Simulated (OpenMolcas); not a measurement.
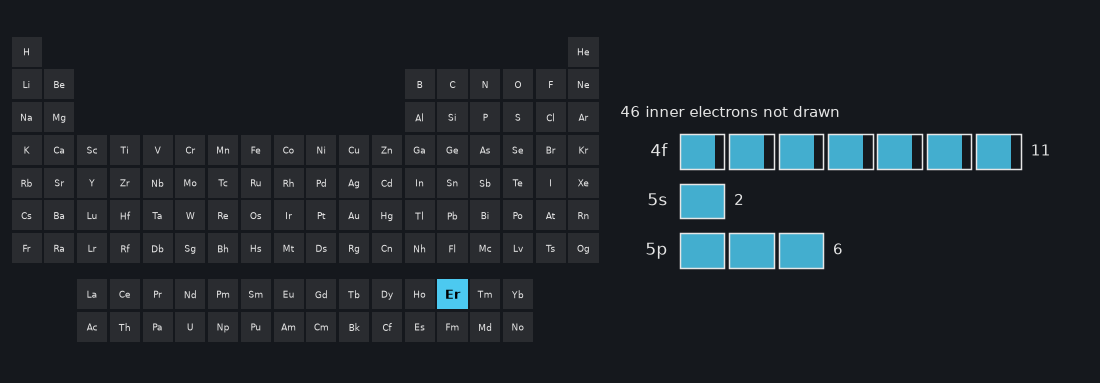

*Left, the place of erbium in the periodic table; right, the outer shells of the leading configuration of the lowest level: a box for each of the 2l + 1 orbitals, shaded by the share of the shell that is filled, with the electron count at the right.*

Multiconfigurational calculation: Er³⁺ (part 1 of 2)

- system: Er³⁺, among 2 point charges of −1.5 e at 2.84 Å, linear (D∞h), whose field is part of the energies.
- method: state-averaged CASSCF, active space 11 electrons in the shell 4f, basis ANO-RCC-VDZP, DKH2 scalar Hamiltonian, spin-orbit coupling by RASSI with atomic mean-field integrals (OpenMolcas)

Input file:
```
&GATEWAY
Coord
1

Er 0.0 0.0 0.0
Basis=ANO-RCC-VDZP
Group=XYZ
NoMove
AngMom=0.0 0.0 0.0
AMFI
XField
1 Angstrom 0
0.000000 0.000000 2.840000 -1.500000
&SEWARD
&RASSCF
FileOrb=start.orb
Symmetry=2
Spin=4
nActEl=11 0 0
Inactive=15 12
Ras2=0 7
CIRoot=35 35 1
SDav=35
CIMx=300
Iter=120 100
PrWF=0.3
OrbListing=Nothing
MaxOrb=0
>>> COPY $Project.JobIph JOB001
&RASSCF
FileOrb=start.orb
Symmetry=2
Spin=2
nActEl=11 0 0
Inactive=15 12
Ras2=0 7
CIRoot=112 112 1
SDav=112
CIMx=300
Iter=120 100
PrWF=0.3
OrbListing=Nothing
MaxOrb=0
CIOnly
>>> COPY $Project.JobIph JOB002
&RASSI
NrOfJobIphs=2 30 65
1 2 3 4 5 6 7 8 9 10 11 12 13 14 15 16 17 18 19 20 21 22 23 24 25 26 27
28 29 30
1 2 3 4 5 6 7 8 9 10 11 12 13 14 15 16 17 18 19 20 21 22 23 24 25 26 27
28 29 30 31 32 33 34 35 36 37 38 39 40 41 42 43 44 45 46 47 48 49 50 51
52 53 54 55 56 57 58 59 60 61 62 63 64 65
IphNames
JOB001
JOB002
EJob
SpinOrbit
DIPRint=1.0
SOCoupling=1000.0
Subsets=2
Property=9
'ANGMOM' 1 'ANGMOM' 2 'ANGMOM' 3 'MLTPL  1' 1 'MLTPL  1' 2 'MLTPL  1' 3
'AMFI' 1 'AMFI' 2 'AMFI' 3
SOProperty=3
'ANGMOM' 1 'ANGMOM' 2 'ANGMOM' 3
```

The file start.orb holds starting orbitals from an earlier step. A driver script formed the levels outside the program, from RASSI's spin-orbit matrix and the active-space energies, averaged over the components of each term or state.

Launched with:
```bash
OMP_NUM_THREADS=1 MOLCAS_MEM=2252 MOLCAS_PROJECT=a pymolcas a.inp > a.log  # once for each step of the input, in one work folder
```

The program's output (extracts):
```
--- SEWARD ---
Basis set label: ER.ANO-RCC...7S6P4D2F1G.

      Electronic valence basis set:
      ------------------
      Associated Effective Charge  68.000000 au
      Associated Actual Charge     68.000000 au
      Nuclear Model: Point charge

      Shell  nPrim  nBasis  Cartesian Spherical Contaminant
         s      25       7        X
         p      22       6        X
         d      15       4                 X
         f      11       2                 X
         g       4       1                 X
                  Relativistic Douglas-Kroll-Hess integrals:
                    - DKH order of Hamiltonian: 2
                    - DKH order of Properties : 0
                  Atomic mean-field integrals
--- RASSCF ---
Wave function specifications:
      -----------------------------

      Number of closed shell electrons          54
      Number of electrons in active shells      11
      Max number of holes in RAS1 space          0
      Max nr of electrons in RAS3 space          0
      Number of inactive orbitals               27
      Number of active orbitals                  7
      Number of secondary orbitals              34
      Spin quantum number                      1.5
      State symmetry                             2
Orbital specifications:
      -----------------------

      Symmetry species                           1   2
                                                ag  au
      Frozen orbitals                            0   0
      Inactive orbitals                         15  12
      Active orbitals                            0   7
      RAS1 orbitals                              0   0
      RAS2 orbitals                              0   7
      RAS3 orbitals                              0   0
      Secondary orbitals                        21  13
      Deleted orbitals                           0   0
      Number of basis functions                 36  32
      Number of CSFs                            35
      Number of root(s) required                35
      Iter CI   SX   CI       RASSCF       Energy    max ROT     max BLB   max BLB  Level Ln srch  Step   QN
          iter iter root      energy       change     param      element    value   shift minimum  type update
 Nr of preliminary CI iterations:   1
      Total energies have been shifted. Add               -13000.00 au
        1   1    7    0   -74.38879096    0.00E+00  -6.68E-02   16  29 2  3.74E-01*  0.00   0.00    SX    NO
        2   1    9    0   -74.42286671   -3.41E-02*  7.32E-02   19  32 2 -3.66E-01*  0.00   0.00    SX    NO
        3   1    7    0   -74.40254216    2.03E-02* -7.35E-02   13  26 2  4.08E-01*  0.00   0.00    SX    NO
        4   1    9    0   -74.40897162   -6.43E-03*  7.57E-02   19  32 2 -3.80E-01*  0.00   0.00    SX    NO
        5   1    7    0   -74.38838645    2.06E-02* -4.11E-02   19  32 2  4.30E-01*  0.00   0.49    SX   YES
        6   1    7    0   -74.54147856   -1.53E-01*  2.46E-03   19  32 2 -2.31E-02*  0.00   0.94    QN   YES
        7   1    6    0   -74.54202375   -5.45E-04* -5.31E-04   19  32 2  5.26E-03*  0.00   0.85    QN   YES
        8   1    5    0   -74.54204514   -2.14E-05* -3.08E-05   10  23 2  1.59E-04*  0.00   1.02    QN   YES
        9   1    4    0   -74.54204520   -5.89E-08* -4.47E-06   10  23 2  2.17E-05   0.00   1.10    QN   YES
       10   1    3    0   -74.54204520   -6.49E-10  -1.93E-06   15  16 1 -7.52E-07   0.00   1.00    QN   YES
      Convergence after 10 iterations
       11   1    3    0   -74.54204520    5.46E-12  -1.93E-06   12  16 2  2.02E-07   0.00   1.00    QN   YES
      Natural orbitals and occupation numbers for root  1
      sym 2:   1.734482   1.325528   1.836098   1.207784   1.836098   1.325528   1.734482
      Natural orbitals and occupation numbers for root  2
      sym 2:   1.964926   1.618487   1.416587   1.217639   1.782361   1.585828   1.414172
      Natural orbitals and occupation numbers for root  3
      sym 2:   1.618487   1.217639   1.964926   1.585828   1.414172   1.416587   1.782361
::    RASSCF root number  1 Total energy: -13074.62579100
::    RASSCF root number  2 Total energy: -13074.62571821
::    RASSCF root number  3 Total energy: -13074.62571821
::    RASSCF root number  4 Total energy: -13074.62550963
::    RASSCF root number  5 Total energy: -13074.62550963
::    RASSCF root number  6 Total energy: -13074.62518426
::    RASSCF root number  7 Total energy: -13074.62518426
::    RASSCF root number  8 Total energy: -13074.62473847
::    RASSCF root number  9 Total energy: -13074.62473847
::    RASSCF root number 10 Total energy: -13074.62409465
::    RASSCF root number 11 Total energy: -13074.62409465
::    RASSCF root number 12 Total energy: -13074.62304113
::    RASSCF root number 13 Total energy: -13074.62304113
::    RASSCF root number 14 Total energy: -13074.54408296
::    RASSCF root number 15 Total energy: -13074.54408296
::    RASSCF root number 16 Total energy: -13074.54250233
::    RASSCF root number 17 Total energy: -13074.54250233
::    RASSCF root number 18 Total energy: -13074.54214132
::    RASSCF root number 19 Total energy: -13074.54109384
::    RASSCF root number 20 Total energy: -13074.54109384
::    RASSCF root number 21 Total energy: -13074.54050505
::    RASSCF root number 22 Total energy: -13074.49500834
::    RASSCF root number 23 Total energy: -13074.49494485
::    RASSCF root number 24 Total energy: -13074.49494485
::    RASSCF root number 25 Total energy: -13074.49481076
::    RASSCF root number 26 Total energy: -13074.49481076
::    RASSCF root number 27 Total energy: -13074.49438684
::    RASSCF root number 28 Total energy: -13074.49438684
::    RASSCF root number 29 Total energy: -13074.49421019
::    RASSCF root number 30 Total energy: -13074.49421019
--- RASSCF ---
Wave function specifications:
      -----------------------------

      Number of closed shell electrons          54
      Number of electrons in active shells      11
      Max number of holes in RAS1 space          0
      Max nr of electrons in RAS3 space          0
      Number of inactive orbitals               27
      Number of active orbitals                  7
      Number of secondary orbitals              34
      Spin quantum number                      0.5
      State symmetry                             2
Orbital specifications:
      -----------------------

      Symmetry species                           1   2
                                                ag  au
      Frozen orbitals                            0   0
      Inactive orbitals                         15  12
      Active orbitals                            0   7
      RAS1 orbitals                              0   0
      RAS2 orbitals                              0   7
      RAS3 orbitals                              0   0
      Secondary orbitals                        21  13
      Deleted orbitals                           0   0
      Number of basis functions                 36  32
      Number of CSFs                           112
      Number of root(s) required               112
      Iter CI   SX   CI       RASSCF       Energy    max ROT     max BLB   max BLB  Level Ln srch  Step   QN
          iter iter root      energy       change     param      element    value   shift minimum  type update
 Nr of preliminary CI iterations:   1
        1   1    0    0-13074.41713923    0.00E+00   0.00E+00   18  31 2 -9.12E-03*  0.00   0.00    SX    NO
      Natural orbitals and occupation numbers for root  1
      sym 2:   1.610750   1.559953   1.538405   1.610750   1.538405   1.559953   1.581785
      Natural orbitals and occupation numbers for root  2
      sym 2:   1.610750   1.559953   1.538405   1.610750   1.538405   1.559953   1.581785
      Natural orbitals and occupation numbers for root  3
      sym 2:   1.592152   1.572006   1.602523   1.466637   1.602523   1.572006   1.592152
::    RASSCF root number  1 Total energy: -13074.54400248
::    RASSCF root number  2 Total energy: -13074.54400248
::    RASSCF root number  3 Total energy: -13074.54377677
::    RASSCF root number  4 Total energy: -13074.54377677
::    RASSCF root number  5 Total energy: -13074.54355166
::    RASSCF root number  6 Total energy: -13074.54355166
::    RASSCF root number  7 Total energy: -13074.54338979
::    RASSCF root number  8 Total energy: -13074.54338979
::    RASSCF root number  9 Total energy: -13074.54328804
::    RASSCF root number 10 Total energy: -13074.54328804
::    RASSCF root number 11 Total energy: -13074.54325248
::    RASSCF root number 12 Total energy: -13074.51824279
::    RASSCF root number 13 Total energy: -13074.51824279
::    RASSCF root number 14 Total energy: -13074.51690616
::    RASSCF root number 15 Total energy: -13074.51690616
::    RASSCF root number 16 Total energy: -13074.51604272
::    RASSCF root number 17 Total energy: -13074.51604272
::    RASSCF root number 18 Total energy: -13074.51554743
::    RASSCF root number 19 Total energy: -13074.51554743
::    RASSCF root number 20 Total energy: -13074.51538553
::    RASSCF root number 21 Total energy: -13074.50474053
::    RASSCF root number 22 Total energy: -13074.50461429
::    RASSCF root number 23 Total energy: -13074.50461429
::    RASSCF root number 24 Total energy: -13074.50423135
::    RASSCF root number 25 Total energy: -13074.50423135
::    RASSCF root number 26 Total energy: -13074.50357739
::    RASSCF root number 27 Total energy: -13074.50357739
::    RASSCF root number 28 Total energy: -13074.50262453
::    RASSCF root number 29 Total energy: -13074.50262453
::    RASSCF root number 30 Total energy: -13074.50133047
```

(Continued in part 2.) Outcome of the run: converged.

Time and hardware: the OpenMolcas run behind this took 27 s of wall time on one thread of Intel Xeon 6975P-C (Granite Rapids). The host was shared with other jobs.
